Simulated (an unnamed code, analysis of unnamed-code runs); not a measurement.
# SrClF (P4/nmm): V_Cl, q = 0

One charge state (0) of a vacancy in SrClF (P4/nmm), run in a cell of 108 host atoms with 1 Cl taken out.

Main program and level: unnamed code; plane-wave PAW DFT, LDA; relaxation and single points of a defect supercell.

## (1) The starting structure

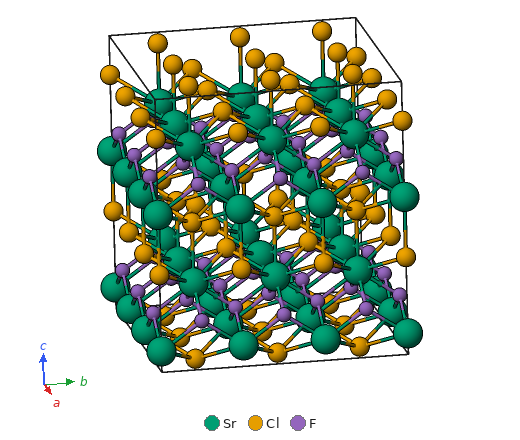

The cell as given, slightly off an axis (strontium teal, chlorine orange, fluorine purple). Some periodic images of atoms are drawn too.

The cell holds 107 atoms: 36 Sr, 35 Cl and 36 F. Cell: a = 12.054 Å, b = 12.054 Å, c = 13.596 Å, α = 90.0°, β = 90.0°, γ = 90.0°. It derives from SrClF (space group P4/nmm). Nearest the centre at fractional (0.500, 0.333, 0.322): Sr50 at 3.00 Å, Sr72 at 3.03 Å, Sr37 at 3.03 Å, Sr84 at 3.03 Å, Sr49 at 3.03 Å, F58 at 3.15 Å, F95 at 3.15 Å, F47 at 3.15 Å.

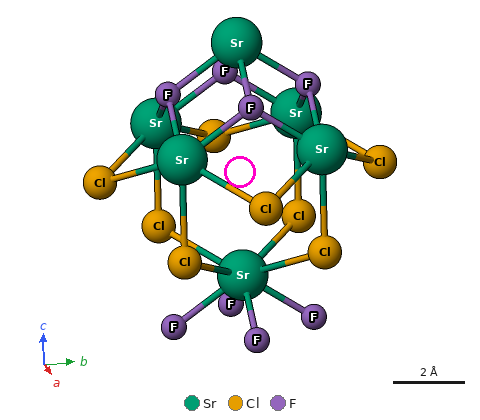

The atoms within 5 Å of the centre. A ring marks the centre wherever it is empty.

Known beforehand: the electronic dielectric constant, (3.08, 3.08, 3.02), and the static one, (7.75, 7.75, 7.61), computed on the host (DFPT, PBEsol, on the LDA cell), and a cell off the functional's own equilibrium shifts the ionic part.

The cell's shortest repeat is 12.1 Å.

The total moment is held at 1 μB.

## (2) Relaxing the atoms, LDA

Random displacements of about 0.08 Å break the site symmetry at the start, so that the relaxation can reach a distorted minimum if there is one. Forces are taken at the zone centre alone. The electron count is odd, so at least one spin is unpaired; this run locks the moment at 1 μB.

q0_M1.relax_smeared/input.yaml reads:

```yaml
crystal:
  lattice:
    - [4.01812889, 0.0, 0.0]
    - [0.0, 4.01812889, 0.0]
    - [0.0, 0.0, 6.79821378]
  atoms:
    - { symbol: Sr, position: [0.0, 0.5, 0.79805875] }
    - { symbol: Sr, position: [0.5, 0.0, 0.20194125] }
    - { symbol: Cl, position: [0.5, 0.0, 0.64389526] }
    - { symbol: Cl, position: [0.0, 0.5, 0.35610474] }
    - { symbol: F, position: [0.5, 0.5, 0.0] }
    - { symbol: F, position: [0.0, 0.0, 0.0] }
  supercell: [3, 3, 2]
  defects: [{ vacancy: 50 }]
basis:
  ecutwfc: 420
  xc_grid: 2
hamiltonian:
  xc: lda
kpoints:
  mp_grid: { grid: [1, 1, 1] }
magnetization:
  spin_polarized: true
  initial_magnetization: 1
  spin_locking: { lock_magnetization: hard }
scf:
  occupations: { method: fermi_dirac, width: 0.01 }
  max_iter: 60
output:
  forces: true
  charged_corrections: { epsilon: [3.08, 3.08, 3.02], static_epsilon: [7.75, 7.75, 7.61] }
relax:
  f_tol: 0.01
  max_steps: 80
  random_displacement: { amplitude: 0.08, seed: 8 }
checkpoint:
  write: "../q0_M1.relax_smeared.run"
  compress: false
  write_wavefunctions: true
  write_every: 100000
```

Run with:

```sh
> dft run input.yaml --threads 4 --pin off --max-ram 15073MiB --backend cpu --events-out ev --progress --plain --runs-dir out
```

Numbers of over 12 decimals in the logs are rounded to 6 here.

The program printed:

```text
[... repeated set-up lines and file paths are left out, and long positions are rounded to six places ...]
Engine: dft, aarch64-unknown-linux-gnu
Pseudopotentials: kind: paw
Pseudopotential: Sr, paw, valence charge 10, recommended cutoff 420 eV (normal), Sr.paw
Pseudopotential: Cl, paw, valence charge 7, recommended cutoff 420 eV (normal), Cl.paw
Pseudopotential: F, paw, valence charge 7, recommended cutoff 420 eV (normal), F.paw
Functional definition: SPW92
  exchange = slater_x
  correlation = pw_c
Crystal: 107 atoms, lattice volume = 1975.673 Å³
Basis set: ecut = 420 eV, 38661 PW (Γ), exchange–correlation on 162×162×192 points (8 copies of the dense FFT grid, shifted against one another)
Bands: 536, of which v1, the nominal top of the filled ones, is band 429 counted from 1 (428 counted from 0)
Symmetry: 1 space group operations
k-points: 1
Non-local potential: Sr, projectors of the file, l = 0: 3, l = 1: 2, l = 2: 2
Non-local potential: Cl, projectors of the file, l = 0: 2, l = 1: 2, l = 2: 2
Non-local potential: F, projectors of the file, l = 0: 2, l = 1: 2, l = 2: 1
PAW form: soft (Blöchl's): semilocal exchange-correlation on the pseudo side does not see the compensation charge
PAW frozen core: Sr, regenerated for the run's functional, and the local potential with it (the file was generated under x = pbe(κ = 0.804, μ = 0.219515), c = pbe(β = 0.066725))
PAW frozen core: Cl, regenerated for the run's functional, and the local potential with it (the file was generated under x = pbe(κ = 0.804, μ = 0.219515), c = pbe(β = 0.066725))
PAW frozen core: F, regenerated for the run's functional, and the local potential with it (the file was generated under x = pbe(κ = 0.804, μ = 0.219515), c = pbe(β = 0.066725))
PAW one-centre angular grid: Sr, 110 points (default); XC on 64 Gauss nodes
PAW one-centre angular grid: Cl, 110 points (default); XC on 64 Gauss nodes
PAW one-centre angular grid: F, 110 points (default); XC on 64 Gauss nodes
Initial density: superposition of atomic densities (chi_scale 0.1, normalization cell, long waves kept (reshape's long-wave potential 0.20 eV rms))
Starting moments: Σ|m| = 1 μB on 107 of 107 sites
Initial wavefunctions: pseudopotential atomic-orbital guess
Functional: x = slater, c = lda
SCF iter   1: F=—  HF=-189502.070061 eV  |F-HF|=—  |Δ(HF+E_count)|=         —  Δρ=8.31e-2 (↑8.31e-2 ↓8.27e-2)  dr2=5.47e2  dr2_m=3.00e-2  M=1.000 μB ∫|m|=1.043 μB  β_m=0.30  ethr=3.10e-3  ⟨swp⟩=8.0  Hψ=5742  notcnv=0  defer=180
preconditioner: auto → Resta (q_TF=auto, 2.374 Å⁻¹)  ε∞=3.7  [insulator: Δε(μ)=0.535 eV  Ē_g=14.236 eV  σ=0.010 eV  W_gap=1.00  n_scr=454 (ndim 8)  ℏωp=23.4 eV  f_vac=0.001  D(μ)=0.00/eV (n_scr^D=0)  ε∞_Penn≈3.7]
spin=Collinear: Resta preconditioning applied to the charge; magnetization (m = ρ↑ − ρ↓) channel mixes plain (no charge-response kernel on spin).
SCF iter   2: F=—  HF=-189388.842655 eV  |F-HF|=—  |Δ(HF+E_count)|=    1.13e2  Δρ=1.83e-2 (↑1.83e-2 ↓1.82e-2)  dr2=5.30e1  dr2_m=1.84e-2  M=1.000 μB ∫|m|=1.035 μB  β_m=0.34  ethr=3.10e-3  ⟨swp⟩=5.0  Hψ=2828  notcnv=0  defer=204
SCF iter   3: F=—  HF=-189375.421690 eV  |F-HF|=—  |Δ(HF+E_count)|=    1.34e1  Δρ=1.09e-2 (↑1.07e-2 ↓1.09e-2)  dr2=1.75e1  dr2_m=7.62e-3  M=1.000 μB ∫|m|=1.024 μB  β_m=0.58  ethr=3.10e-3  ⟨swp⟩=4.0  Hψ=2328  notcnv=0  defer=206
SCF iter   4: F=—  HF=-189368.138324 eV  |F-HF|=—  |Δ(HF+E_count)|=    7.28e0  Δρ=3.37e-3 (↑3.37e-3 ↓3.26e-3)  dr2=6.12e-1  dr2_m=3.09e-4  M=1.000 μB ∫|m|=1.125 μB  β_m=0.71  ethr=2.04e-3  ⟨swp⟩=4.0  Hψ=1747  notcnv=0  defer=206
SCF iter   5: F=—  HF=-189368.097928 eV  |F-HF|=—  |Δ(HF+E_count)|=   4.04e-2  Δρ=2.11e-3 (↑2.10e-3 ↓2.11e-3)  dr2=2.04e-1  dr2_m=1.61e-4  M=1.000 μB ∫|m|=1.023 μB  β_m=0.63  ethr=7.14e-5  ⟨swp⟩=3.5  Hψ=2035  notcnv=0  defer=206
SCF iter   6: F=—  HF=-189368.051018 eV  |F-HF|=—  |Δ(HF+E_count)|=   4.69e-2  Δρ=3.80e-4 (↑3.41e-4 ↓3.80e-4)  dr2=7.23e-3  dr2_m=6.97e-5  M=1.000 μB ∫|m|=1.019 μB  β_m=0.71  ethr=2.39e-5  ⟨swp⟩=3.5  Hψ=1666  notcnv=0  defer=206
SCF iter   7: F=—  HF=-189368.054605 eV  |F-HF|=—  |Δ(HF+E_count)|=   3.59e-3  Δρ=1.05e-4 (↑1.05e-4 ↓9.36e-5)  dr2=6.10e-4  dr2_m=3.58e-6  M=1.000 μB ∫|m|=1.017 μB  β_m=0.86  ethr=8.43e-7  ⟨swp⟩=3.5  Hψ=1598  notcnv=0  defer=206
SCF iter   8: F=—  HF=-189368.058820 eV  |F-HF|=—  |Δ(HF+E_count)|=   4.21e-3  Δρ=3.90e-5 (↑3.88e-5 ↓3.90e-5)  dr2=8.17e-5  dr2_m=1.18e-7  M=1.000 μB ∫|m|=1.016 μB  β_m=0.80  ethr=7.12e-8  ⟨swp⟩=3.0  Hψ=1799  notcnv=0  defer=206
SCF iter   9: F=—  HF=-189368.058813 eV  |F-HF|=—  |Δ(HF+E_count)|=   6.60e-6  Δρ=2.13e-5 (↑2.10e-5 ↓2.13e-5)  dr2=2.37e-5  dr2_m=3.15e-8  M=1.000 μB ∫|m|=1.016 μB  β_m=0.70  ethr=9.53e-9  ⟨swp⟩=2.0  Hψ=1651  notcnv=0  defer=206
SCF iter  10: F=-189368.058808 eV  HF=-189368.058808 eV  |F-HF|=1.07e-7  |Δ(HF+E_count)|=   4.79e-6  Δρ=3.20e-6 (↑3.10e-6 ↓3.20e-6)  dr2=1.19e-6  dr2_m=6.61e-9  M=1.000 μB ∫|m|=1.016 μB  ethr=2.92e-10  ⟨swp⟩=2.5  Hψ=3575  notcnv=0
SCF 1 converged in 10 iterations: F = -189368.058808 eV  dr2 = 1.19e-6
  greatest PAW one-centre occupation: 0.987 electrons in one spin orbital (limit 2), on the Sr atom at site 96 (counted from 0), in its partial waves of l = 0
relax step   1: F+E_penalty+E_count = -189368.05880834 eV  Δ(F+E_penalty+E_count) = +0.000e0 eV  max|allowed force component| = 8.299e-1 eV/Å  Δτ_max = 0.0000 Å  (10 SCF iters, dr2 threshold 2.50e-6 eV, accepted)
[... the SCF cycles and remarks between the steps are left out from here to the last step ...]
relax step   2: F+E_penalty+E_count = -189368.88616852 eV  Δ(F+E_penalty+E_count) = -8.274e-1 eV  max|allowed force component| = 9.900e-1 eV/Å  Δτ_max = 0.1950 Å  (7 SCF iters, dr2 threshold 4.30e-5 eV, accepted)
relax step   3: F+E_penalty+E_count = -189369.92906849 eV  Δ(F+E_penalty+E_count) = -1.043e0 eV  max|allowed force component| = 4.553e-2 eV/Å  Δτ_max = 0.1075 Å  (6 SCF iters, dr2 threshold 6.13e-5 eV, accepted)
relax step   4: F+E_penalty+E_count = -189369.92908061 eV  Δ(F+E_penalty+E_count) = -1.212e-5 eV  max|allowed force component| = 4.497e-2 eV/Å  Δτ_max = 0.0000 Å  (5 SCF iters, accepted)
relax step   5: F+E_penalty+E_count = -189369.93185044 eV  Δ(F+E_penalty+E_count) = -2.770e-3 eV  max|allowed force component| = 7.621e-3 eV/Å  Δτ_max = 0.0131 Å  (6 SCF iters, dr2 threshold 1.26e-7 eV, accepted)
iter 1 solved again at ethr=1.27e-11 eV; its pass at ethr=3.10e-3 eV (dr2=1.08e-7 eV) is discarded
SCF iter   1: F=—  HF=-189369.931850 eV  |F-HF|=—  |Δ(HF+E_count)|=         —  Δρ=1.28e-6 (↑1.25e-6 ↓1.28e-6)  dr2=1.09e-7  dr2_m=2.05e-10  M=1.000 μB ∫|m|=1.016 μB  β_m=0.30  ethr=1.27e-11  ⟨swp⟩=1.0  Hψ=2978  notcnv=0  defer=206
SCF iter   2: F=-189369.931850 eV  HF=-189369.931850 eV  |F-HF|=9.20e-9  |Δ(HF+E_count)|=   3.32e-9  Δρ=9.28e-7 (↑9.13e-7 ↓9.28e-7)  dr2=6.23e-8  dr2_m=1.17e-10  M=1.000 μB ∫|m|=1.016 μB  ethr=1.17e-11  ⟨swp⟩=2.0  Hψ=2065  notcnv=0
SCF 6 converged in 2 iterations: F = -189369.931850 eV  dr2 = 6.23e-8
relax step   6: F+E_penalty+E_count = -189369.93185045 eV  Δ(F+E_penalty+E_count) = -1.039e-8 eV  max|allowed force component| = 7.609e-3 eV/Å  Δτ_max = 0.0000 Å  (2 SCF iters, accepted)
NSCF: frozen V_eff on 1 k-points
the band table was solved once a step of the walk had ended and its energy, with any forces and stress, was formed, with the checks that follow a solve (4732 applications of the Hamiltonian). They found nothing against the state; [...]
SCF converged after 2 iterations
Magnetization: 1.0000 μB (429.0000 up, 428.0000 down)
Absolute magnetization: 1.0152 μB (∫|ρ↑−ρ↓|, with the PAW one-centre terms)
Spin contamination: 0.0006 ħ² per cell (⟨S²⟩ above its minimum at these occupations)
Per-site moments (μB) at R_I (Å): [(0.00020911, 1.003701), (0.00061826, 1.003232), (0.000220547, 1.238281), [... 104 left out ...]
Free energy (F): -189369.931850 eV
Harris-Foulkes:  -189369.931850 eV  (|F-HF|=9.20e-9)
Internal energy: -189369.931850 eV  (E = F + TS)
E sigma→0 (E₀):  -189369.931850 eV
Fermi energy:    9.988125 (↑ 10.099804, ↓ 7.699651) eV
--- Per-component energies (eV) ---
  E_band       = -4006.215570
  E_kinetic    = 21979.886921
  E_local      = -54317.973782  (includes V_loc(G=0)·N_el)
  E_nonlocal   = 11211.439114
  E_hartree    = 17426.054008
  E_xc         = -12767.957407
  E_vxc        = -13810.590771  (∫ρ·V_xc dr)
  E_paw        = -122136.492986  (= ΣΔE_a)
  E_vpaw       = -3921.166167  (= ΣTr[D̂ρ^β])
  E_aug_tail   = 0.076749  (compensation charges beyond the density's cutoff)
  E_ewald      = -50786.297617
  E_core_change = 21.333148  (= ΣΔE_core)
  E_smearing   = -0.000000  (= −TS)
  E_closure    = 0.000000  (closes the sum)
  Σ components = -189369.931850   (vs F -189369.931850, Δ=0.00e0)
--- Forces (eV/Å), atoms counted from 1 ---
  atom   1  Sr     0.00000591    -0.00109944     0.00192122
  atom   2  Sr    -0.00001347    -0.00086894    -0.00195530
  [... 34 atoms left out ...]
  atom  37  Sr    -0.00267445    -0.00233809     0.00221777
  [... 9 atoms left out ...]
  atom  47  F      0.00015708     0.00322530    -0.00715069
  [... 1 atom left out ...]
  atom  49  Sr    -0.00178852     0.00213907     0.00168836
  atom  50  Sr    -0.00046396     0.00045704    -0.00534975
  [... 7 atoms left out ...]
  atom  58  F      0.00027798    -0.00323993    -0.00613415
  atom  59  F      0.00350610    -0.00001395    -0.00760702
  [... 12 atoms left out ...]
  atom  72  Sr     0.00279306    -0.00196711     0.00191131
  [... 2 atoms left out ...]
  atom  75  Cl    -0.00383612     0.00345999     0.00311771
  [... 8 atoms left out ...]
  atom  84  Sr     0.00251543     0.00101183     0.00087337
  [... 10 atoms left out ...]
  atom  95  F     -0.00357182     0.00055218    -0.00615595
  [... 12 atoms left out ...]
  max |Σ_I F_I| component: 2.55e-4 eV/Å
--- Band table (eV) ---
  k-point 0 ↑: bands = ["-26.4797", "-26.4757", "-26.4468", "-26.4460", [... 528 left out ...] "13.9985", "14.0028", "14.0124", "14.0164"]
  k-point 0 ↓: bands = ["-26.4786", "-26.4729", "-26.4456", "-26.4456", [... 528 left out ...] "14.0014", "14.0067", "14.0223", "14.0280"]
--- Relaxed structure (6 steps of the walk, 6 accepted, 0 SCFs on fresh bases) ---
  F+E_penalty+E_count = -189369.93185045 eV   max|allowed force component| = 7.609e-3 eV/Å
  atoms:
    - { symbol: Sr, position: [-0.000665, 0.166758, 0.399213] }
    - { symbol: Sr, position: [0.165996, 8.029491290214498e-5, 0.101157] }
    [... 34 atoms left out ...]
    - { symbol: Sr, position: [0.332433, 0.166469, 0.398687] }
    [... 9 atoms left out ...]
    - { symbol: F, position: [0.499329, 0.167279, 0.498713] }
    [... 1 atom left out ...]
    - { symbol: Sr, position: [0.332431, 0.500255, 0.398670] }
    - { symbol: Sr, position: [0.499328, 0.333375, 0.102478] }
    [... 7 atoms left out ...]
    - { symbol: F, position: [0.499322, 0.499456, 0.498682] }
    - { symbol: F, position: [0.333235, 0.333365, 0.498722] }
    [... 12 atoms left out ...]
    - { symbol: Sr, position: [0.666221, 0.166469, 0.398671] }
    [... 2 atoms left out ...]
    - { symbol: Cl, position: [0.664786, 0.167936, 0.179256] }
    [... 8 atoms left out ...]
    - { symbol: Sr, position: [0.666227, 0.500292, 0.398682] }
    [... 10 atoms left out ...]
    - { symbol: F, position: [0.665427, 0.333366, 0.498676] }
    [... 12 atoms left out ...]
```

The job ended after 5.1 min (4 threads of Arm Neoverse V1, shared host; peak memory 5.4 GiB).

Relaxation path:

| step | energy less that of the first step (eV) | largest force component (eV/Å) |
| --- | --- | --- |
| 1 | 0.0000 | 0.8299 |
| 2 | -0.8274 | 0.9900 |
| 3 | -1.8703 | 0.0455 |
| 4 | -1.8703 | 0.0450 |
| 5 | -1.8730 | 0.0076 |
| 6 | -1.8730 | 0.0076 |

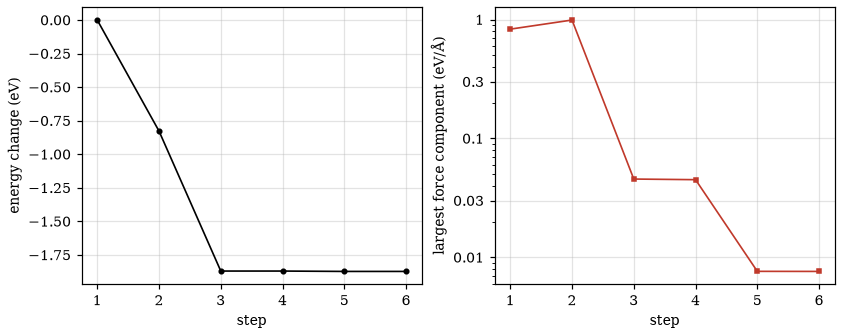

Energy and largest force along the relaxation.

The atoms that moved most (Å, from the sites as typed, ahead of the random displacement, the mean shift of all atoms taken out):

| atom | dx | dy | dz | length |
| --- | --- | --- | --- | --- |
| Cl51 | 0.015 | -0.015 | 0.014 | 0.026 |
| Cl87 | -0.015 | -0.015 | 0.014 | 0.025 |
| Cl40 | 0.015 | 0.015 | 0.014 | 0.025 |
| Cl75 | -0.015 | 0.015 | 0.014 | 0.025 |
| F58 | 0.000 | -0.007 | -0.020 | 0.021 |
| F95 | -0.007 | 0.000 | -0.020 | 0.021 |
| F47 | 0.000 | 0.007 | -0.020 | 0.021 |
| F59 | 0.007 | 0.000 | -0.020 | 0.021 |

The largest force component ends at 0.0076 eV/Å, within the tolerance of 0.01 eV/Å. The energy fell by 1.87 eV, counted from the randomly displaced start.

Neighbours of the ideal centre at the end:

| atom | distance (Å) |
| --- | --- |
| Sr50 | 2.984 |
| Sr72 | 3.025 |
| Sr84 | 3.026 |
| Sr37 | 3.036 |
| Sr49 | 3.036 |
| F95 | 3.123 |
| F47 | 3.128 |
| F58 | 3.128 |
| F59 | 3.133 |

(Continued in part 2 of 2.)

[Logs are printed without paths, hosts, clocks, repeated set-up lines and the standing remarks that a program may print on its own settings, such as how far it seeks lower states.]

[Hosts, paths, dates, database ids (printed as entryN), source tags and the programs' standing remarks are cut or masked in the printed files.]

[A defect's name tells the site on which it was built; relaxed atoms can leave that site.]

[For some hosts the program warned that the k-mesh of the response run may be too coarse for force constants and the static dielectric constant; such warnings are not shown here.]
